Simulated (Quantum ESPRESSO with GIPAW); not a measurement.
# BaAlF₅: which site gives which ¹⁹F line

BaAlF₅ (space group P2₁2₁2₁, No. 19). GIPAW with PBEsol, as programmed for Quantum ESPRESSO, gave the shielding tensors, after the atoms had been relaxed in the given cell. A straight line, fitted to 14 measured shifts of other solids with a scatter of 7.1 ppm, turns shielding into shift; the zero is CFCl₃. The spectrum is drawn from the tensors for spinning at 30 kHz in 11.7 T, with lines 2.0 ppm wide; couplings between nuclei are left out.

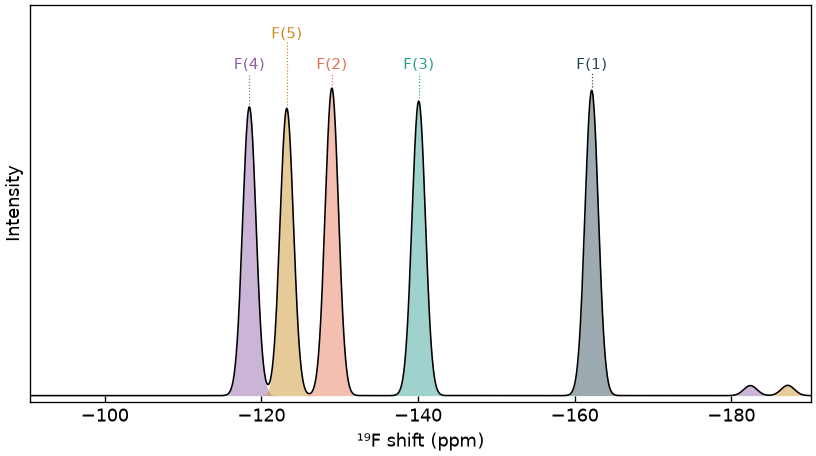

```
site                             neighbours  atoms in the computed cell  shift (ppm)
F(4)    one Al and two Ba at 1.80 to 2.73 Å                           4       −118.5
F(5)    one Al and two Ba at 1.78 to 2.69 Å                           4       −123.2
F(2)  one Al and three Ba at 1.81 to 2.96 Å                           4       −129.0
F(3)  one Al and three Ba at 1.79 to 3.10 Å                           4       −140.1
F(1)    two Al and one Ba at 1.86 to 2.93 Å                           4       −162.2
```

A line together with its sidebands counts the atoms of its site, here 1 : 1 : 1 : 1 : 1 from left to right. F(1) is the most shielded site and therefore stands farthest to the right. The lines at multiples of 64.0 ppm to either side of a main line are spinning sidebands; faster spinning would move them out and weaken them. NMR of BaAlF₅ has been measured on another structure (P2₁/c).

Wall times in the study that this comes from, which may hold more runs than are used here (PBEsol, BaAlF5, 28 atoms, k-mesh 3×3×1, cutoff 55 Ry), all on 8 MPI ranks of Arm Neoverse V2, shared host:

| program | run | wall time |
| --- | --- | --- |
| Quantum ESPRESSO's pw.x | SCF | 62 s |
| Quantum ESPRESSO's gipaw.x | NMR shieldings | 16 min |

Each time is that of one step. Some steps read the files of earlier runs, which need not all be listed here.

[This study's Quantum ESPRESSO runs used a patched development version (8.0dev).]
